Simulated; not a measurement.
# Heat capacity of BaSi₂ from its phonons

BaSi₂ (space group P3̄m1, No. 164), with a = 4.045 Å and c = 5.192 Å. The phonons behind the curve were computed with PBEsol from force constants that density-functional perturbation theory gave on 3 × 3 × 2 wavevectors (a plane-wave cutoff of 585 eV and 12 × 12 × 8 k-points).

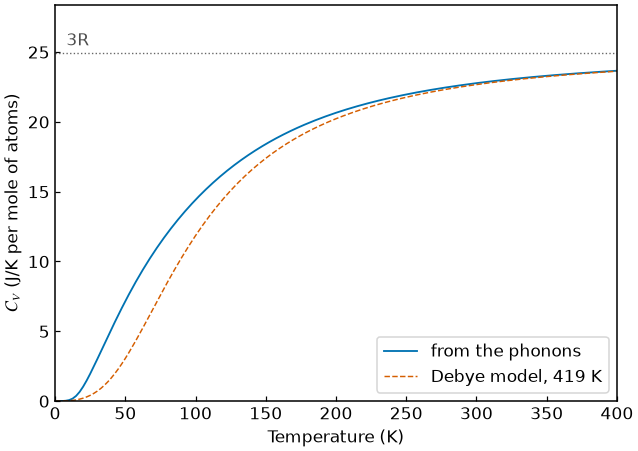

At 300 K the heat capacity is 22.8 J/K per mole of atoms, 91 % of the classical 3R = 24.9. It passes half of the classical value at 83 K. The highest phonon frequency is 417 cm⁻¹, which corresponds to 599 K: far below that temperature the stiffest modes are hardly excited. The dashed line is a Debye model with 419 K, taken from the second moment of the spectrum. It departs most near 58 K, where it is 4.2 J/K lower than the sum over the computed modes. The calculation is harmonic and at constant volume, so a measured heat capacity at constant pressure lies somewhat higher at high temperature.

The run (DFPT phonons and electron-phonon coupling, PBEsol, BaSi2, 3 atoms, k-mesh 12×12×8, cutoff 585 eV, q-mesh 3×3×2) took 6.3 min on 16 threads of Arm Neoverse V1, shared host.
